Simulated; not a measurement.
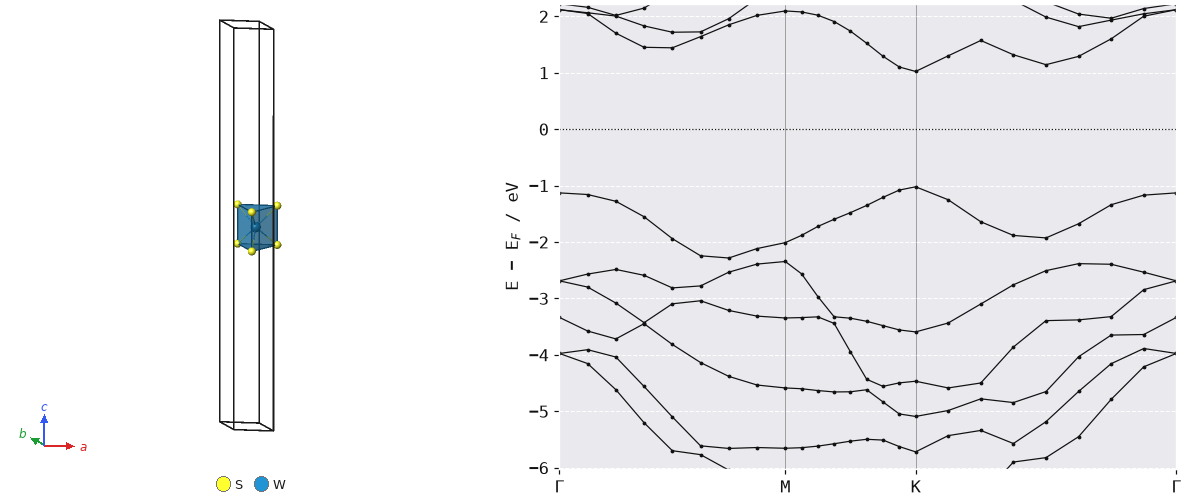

Band structure, beside the structure. Energies are counted from the Fermi level.

Calculation on WS$_{2}$ (slab), 3 atoms in the cell.

DFT r2SCAN, scalar-relativistic, plane waves, PAW, no spin polarisation, 12×12×1 k mesh, 500 eV cutoff.

### What does the band structure say about the gap?

A semiconductor. The gap along this path is 2.04 eV and direct: both edges lie at K.

### How much do the top valence band and the lowest conduction band disperse along the path?

The top valence band spans 1.3 eV and the lowest conduction band 1.1 eV.

### How many bands meet at the valence-band top?

The top valence level at K is a single band, not degenerate (spin aside).

Spin-orbit coupling is left out, which matters for W.

Time and hardware: the r2SCAN single point behind this (3 atoms in its input) took 30 s of wall time on one thread of Arm Neoverse V2, with a peak memory of 0.94 GiB. The host was shared, so the time is rough. The program was a development build.
